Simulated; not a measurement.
## Single-point calculation, with input and output: HfSiO$_{4}$

The run: single-point calculation of HfSiO$_{4}$ (I4₁/amd, 12 atoms in the cell). Method and program: DFT PBE, scalar-relativistic, plane waves, PAW, no spin polarisation.

The structure derives from a Materials Project entry.

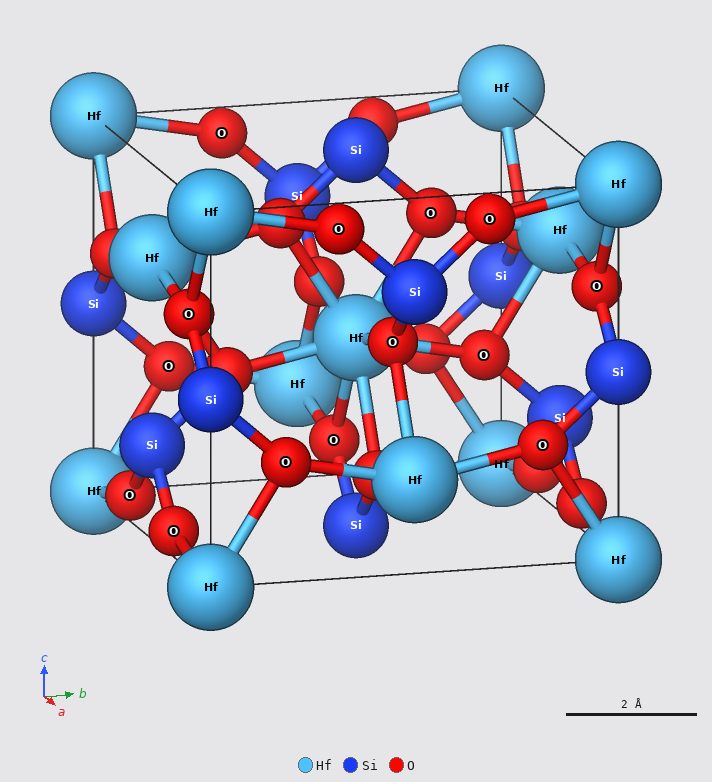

**Figure 1.** The structure as given in the input (ball-and-stick view of the cell 2 times as large as that of the calculation, set on its symmetry axes, seen slightly off an axis).

Input:
```yaml
crystal:
  lattice:
    - [-3.2767016805, 3.2767016805, 2.9822469604]
    - [3.2767016805, -3.2767016805, 2.9822469604]
    - [3.2767016805, 3.2767016805, -2.9822469604]
  atoms:
    - { symbol: Hf, position: [0.0, 0.0, 0.0] }
    - { symbol: Hf, position: [0.75, 0.25, 0.5] }
    - { symbol: Si, position: [0.25, 0.75, 0.5] }
    - { symbol: Si, position: [0.5, 0.5, 0.0] }
    - { symbol: O, position: [0.13408755, 0.31920077, 0.81488678] }
    - { symbol: O, position: [0.06920077, 0.75431398, 0.68511322] }
    - { symbol: O, position: [0.06920077, 0.38408755, 0.31488678] }
    - { symbol: O, position: [0.50431398, 0.31920077, 0.18511322] }
    - { symbol: O, position: [0.68079923, 0.49568602, 0.81488678] }
    - { symbol: O, position: [0.61591245, 0.93079923, 0.68511322] }
    - { symbol: O, position: [0.24568602, 0.93079923, 0.31488678] }
    - { symbol: O, position: [0.68079923, 0.86591245, 0.18511322] }
basis:
  ecutwfc: 420
kpoints:
  mp_grid: { grid: [4, 4, 4] }
hamiltonian:
  xc: pbe
scf:
  occupations: { method: gaussian, width: 0.1 }
output:
  forces: true
  stress: true
  eigenvalues: true
```

Run on 8 threads of Arm Neoverse V2, 24 GiB of memory available, shared host.

Launched with:
```bash
dft run input.yaml --threads 8 --pin off --max-ram 16384MiB --backend cpu --events-out ev --progress --plain --runs-dir out
```

Output:
```
Engine: dft, aarch64-unknown-linux-gnu
Pseudopotentials: kind: paw
Pseudopotential: Hf, paw, valence charge 26, recommended cutoff 420 eV (normal), Hf.paw
Pseudopotential: Si, paw, valence charge 4, recommended cutoff 420 eV (normal), Si.paw
Pseudopotential: O, paw, valence charge 6, recommended cutoff 420 eV (normal), O.paw
Functional definition: PBE
  parameter kappa = 0.804
  parameter beta = 0.06672455060314922
  exchange = pbe_x(kappa = kappa, mu = beta*pi^2/3)
  correlation = pbe_c(beta = beta)
Crystal: 12 atoms, lattice volume = 128.079 Å³
Basis set: ecut = 420 eV, 2497 PW (Γ), exchange–correlation on 80×80×80 points (8 copies of the dense FFT grid, shifted against one another)
Bands: 66, of which v1, the nominal top of the filled ones, is band 54 counted from 1 (53 counted from 0)
Symmetry: 16 space group operations
Space group: I41/amd (ITA 141), of the structure as read, at distance tolerance 5.0e-5 Å
k-points: 13 of 64
Non-local potential: Hf, projectors of the file, l = 0: 3, l = 1: 2, l = 2: 2, l = 3: 3
Non-local potential: Si, projectors of the file, l = 0: 2, l = 1: 2, l = 2: 2
Non-local potential: O, projectors of the file, l = 0: 2, l = 1: 2, l = 2: 1
PAW form: soft (Blöchl's): semilocal exchange-correlation on the pseudo side does not see the compensation charge
PAW one-centre angular grid: Hf, 590 points (default); XC on 64 Gauss nodes
PAW one-centre angular grid: Si, 110 points (default); XC on 64 Gauss nodes
PAW one-centre angular grid: O, 110 points (default); XC on 64 Gauss nodes
Initial density: superposition of atomic densities (neutral atoms: chi_scale 0, normalization atom), corrected by the library's trained network
Initial wavefunctions: pseudopotential atomic-orbital guess
Functional: x = pbe(κ = 0.804, μ = 0.2195149727645171), c = pbe(β = 0.06672455060314922)
SCF iter   1: F=—  HF=-37271.626364 eV  |F-HF|=—  |Δ(HF+E_count)|=         —  Δρ=2.00e-3  dr2=3.92e-3  ethr=1.77e-3  ⟨swp⟩=6.2  Hψ=3447  notcnv=0
preconditioner: auto → Resta (q_TF=auto, 2.652 Å⁻¹)  ε∞=4.6  [insulator: Δε(μ)=5.495 eV  Ē_g=17.715 eV  σ=0.100 eV  W_gap=1.00  n_scr=42 (ndim 8)  ℏωp=33.5 eV  f_vac=0.042  D(μ)=0.00/eV (n_scr^D=0)  ε∞_Penn≈4.6]
SCF iter   2: F=—  HF=-37271.627826 eV  |F-HF|=—  |Δ(HF+E_count)|=   1.46e-3  Δρ=1.13e-3  dr2=8.73e-4  ethr=3.63e-6  ⟨swp⟩=2.0  Hψ=1652  notcnv=0
SCF iter   3: F=—  HF=-37271.628548 eV  |F-HF|=—  |Δ(HF+E_count)|=   7.22e-4  Δρ=3.29e-4  dr2=1.55e-4  ethr=8.08e-7  ⟨swp⟩=2.1  Hψ=1402  notcnv=0
automatic band count: iteration 3 solves 63 bands in place of 66: the levels show a gap, and the empty bands left out lie too high to hold charge; the band table lists the bands solved (type scf.n_extra_bands for more)
SCF iter   4: F=—  HF=-37271.628579 eV  |F-HF|=—  |Δ(HF+E_count)|=   3.06e-5  Δρ=1.31e-4  dr2=2.75e-5  ethr=1.44e-7  ⟨swp⟩=2.0  Hψ=1501  notcnv=0
SCF iter   5: F=—  HF=-37271.628579 eV  |F-HF|=—  |Δ(HF+E_count)|=   4.24e-7  Δρ=6.24e-5  dr2=7.47e-6  ethr=2.55e-8  ⟨swp⟩=2.8  Hψ=1675  notcnv=0
SCF iter   6: F=—  HF=-37271.628580 eV  |F-HF|=—  |Δ(HF+E_count)|=   5.11e-7  Δρ=3.56e-5  dr2=1.43e-6  ethr=6.92e-9  ⟨swp⟩=2.0  Hψ=1499  notcnv=0
SCF iter   7: F=—  HF=-37271.628580 eV  |F-HF|=—  |Δ(HF+E_count)|=   1.63e-7  Δρ=1.22e-5  dr2=1.46e-7  ethr=1.33e-9  ⟨swp⟩=2.0  Hψ=1397  notcnv=0
SCF iter   8: F=-37271.628580 eV  HF=-37271.628580 eV  |F-HF|=2.85e-9  |Δ(HF+E_count)|=   5.19e-8  Δρ=1.78e-6  dr2=3.93e-9  ethr=9.26e-11  ⟨swp⟩=6.3  Hψ=3072  notcnv=0
SCF 1 converged in 8 iterations: F = -37271.628580 eV  dr2 = 3.93e-9
  greatest PAW one-centre occupation: 0.999 electrons in one spin orbital (limit 2), on the Hf atom at site 1 (counted from 0), in its partial waves of l = 0
SCF converged after 8 iterations
Free energy (F): -37271.628580 eV
Harris-Foulkes:  -37271.628580 eV  (|F-HF|=2.85e-9)
Internal energy: -37271.628580 eV  (E = F + TS)
E sigma→0 (E₀):  -37271.628580 eV
Fermi energy:    12.928477 eV
--- Per-component energies (eV) ---
  E_band       = -192.772225
  E_kinetic    = 2352.989136
  E_local      = -15927.011220  (includes V_loc(G=0)·N_el)
  E_nonlocal   = -2052.036358
  E_hartree    = 7132.057466
  E_xc         = -1306.207632
  E_vxc        = -1386.714043  (∫ρ·V_xc dr)
  E_paw        = -16148.715688  (= ΣΔE_a)
  E_vpaw       = 2555.870434  (= ΣTr[D̂ρ^β])
  E_aug_tail   = 0.020024  (compensation charges beyond the density's cutoff)
  E_ewald      = -11322.724308
  E_smearing   = -0.000000  (= −TS)
  E_closure    = -0.000000  (closes the sum)
  Σ components = -37271.628580   (vs F -37271.628580, Δ=0.00e0)
--- Forces (eV/Å), atoms counted from 1 ---
  atom   1  Hf     0.00000000    -0.00000000     0.00000000
  atom   2  Hf     0.00000000     0.00000000     0.00000000
  atom   3  Si    -0.00000000     0.00000000     0.00000000
  atom   4  Si     0.00000000     0.00000000     0.00000000
  atom   5  O      0.00000000    -0.07525580    -0.02193775
  atom   6  O      0.07525580     0.00000000    -0.02193775
  atom   7  O     -0.07525580    -0.00000000    -0.02193775
  atom   8  O      0.00000000     0.07525580    -0.02193775
  atom   9  O     -0.07525580    -0.00000000     0.02193775
  atom  10  O      0.00000000     0.07525580     0.02193775
  atom  11  O      0.00000000    -0.07525580     0.02193775
  atom  12  O      0.07525580     0.00000000     0.02193775
  max |Σ_I F_I| component: 2.08e-17 eV/Å
--- Stress (GPa, compression-positive) ---
        8.478911      -0.000000       0.000000
       -0.000000       8.478911      -0.000000
       -0.000000       0.000000       8.423737
  P = ⅓ Tr σ = 8.4605 GPa (84.605 kbar)
--- Band table (eV; the first three rows and the last of 13) ---
  k-point 0: bands = ["-50.0986", "-50.0895", "-18.9508", "-18.9508", "-18.8637", "-18.8503", "-18.7600", "-18.7600", "-9.0449", "-7.9844", "-7.1816", "-7.0520", "-6.5817", "-6.5817", "-6.5048", "-6.5048", "0.0151", "0.0196", "0.0250", "0.0250", "0.0414", "0.0414", "0.0448", "0.0479", "0.0479", "0.0482", "0.0572", "0.0572", "0.0603", "0.0603", "2.4510", "4.0773", "4.3403", "4.8146", "4.8146", "5.6004", "5.8569", "6.0275", "6.8786", "7.0992", "7.0992", "7.2719", "7.7382", "7.7382", "8.5869", "8.5869", "9.3529", "9.3529", "9.3801", "9.5059", "9.6212", "9.6259", "9.6259", "10.1704", "16.0905", "16.3693", "16.4278", "16.5190", "16.5190", "17.3899", "17.6126", "17.6131", "17.6131"]
  k-point 1: bands = ["-50.0973", "-50.0909", "-18.9579", "-18.9250", "-18.8875", "-18.8266", "-18.7903", "-18.7526", "-8.8248", "-8.0258", "-7.0915", "-7.0013", "-6.7026", "-6.7010", "-6.6571", "-6.5999", "0.0123", "0.0164", "0.0233", "0.0300", "0.0314", "0.0348", "0.0383", "0.0431", "0.0451", "0.0469", "0.0473", "0.0589", "0.0628", "0.0644", "2.9611", "4.4556", "4.7221", "4.7269", "4.8658", "6.0218", "6.1154", "6.1957", "6.3338", "6.4046", "7.2240", "7.3555", "7.5190", "7.7591", "8.4532", "8.7594", "8.9280", "9.1357", "9.1652", "9.3260", "9.3270", "9.4683", "9.6067", "9.9247", "15.8881", "15.9337", "16.4268", "16.5019", "17.3064", "17.3109", "17.4198", "17.9507", "18.0501"]
  k-point 2: bands = ["-50.0941", "-50.0941", "-18.9391", "-18.9391", "-18.8599", "-18.8599", "-18.7731", "-18.7731", "-8.3323", "-8.3323", "-6.9181", "-6.9181", "-6.8618", "-6.8618", "-6.7715", "-6.7715", "0.0127", "0.0127", "0.0172", "0.0172", "0.0306", "0.0306", "0.0357", "0.0357", "0.0464", "0.0464", "0.0558", "0.0558", "0.0637", "0.0637", "4.0593", "4.0593", "5.2674", "5.2674", "5.3095", "5.3095", "5.7431", "5.7431", "6.7645", "6.7645", "7.2132", "7.2132", "7.6220", "7.6220", "8.1229", "8.1229", "8.8385", "8.8385", "9.1963", "9.1963", "9.2575", "9.2575", "9.5798", "9.5798", "15.6894", "15.6894", "16.8023", "16.8023", "16.8261", "16.8261", "18.1948", "18.1948", "19.3072"]
  k-point 12: bands = ["-50.0941", "-50.0941", "-18.9654", "-18.9654", "-18.8584", "-18.8584", "-18.7474", "-18.7474", "-8.4562", "-8.4562", "-7.2167", "-7.2167", "-6.6202", "-6.6202", "-6.4823", "-6.4823", "0.0203", "0.0203", "0.0221", "0.0221", "0.0362", "0.0362", "0.0383", "0.0383", "0.0470", "0.0470", "0.0513", "0.0513", "0.0662", "0.0662", "3.2399", "3.2399", "4.9348", "4.9348", "5.3533", "5.3533", "6.4608", "6.4608", "7.1643", "7.1643", "7.1893", "7.1893", "8.2262", "8.2262", "8.3316", "8.3316", "8.6807", "8.6807", "8.8274", "8.8274", "9.0817", "9.0817", "9.3217", "9.3217", "16.5638", "16.5638", "16.9071", "16.9071", "17.0555", "17.0555", "17.6640", "17.6640", "18.6548"]
```

Results in brief:

```json
{"quantity": "outcome", "value": "converged"}
{"quantity": "space group (tolerance 0.01 Å)", "value": "I4₁/amd (141)"}
{"quantity": "electrons treated", "value": "108"}
{"quantity": "free energy", "value": "−37271.6286 eV"}
{"quantity": "Fermi energy", "value": "12.928 eV"}
{"quantity": "gap on the k-point mesh", "value": "5.52 eV"}
{"quantity": "pressure", "value": "8.46 GPa"}
{"quantity": "largest force (length of the vector)", "value": "0.078 eV/Å"}
{"quantity": "wall time", "value": "0.99 s (CPU time 6.4 s)"}
{"quantity": "peak memory", "value": "0.71 GiB"}
```

Remarks:

Spin–orbit coupling is left out, which matters for Hf. The cell is under a pressure of 8.5 GPa at this level, so it is not at its equilibrium volume.
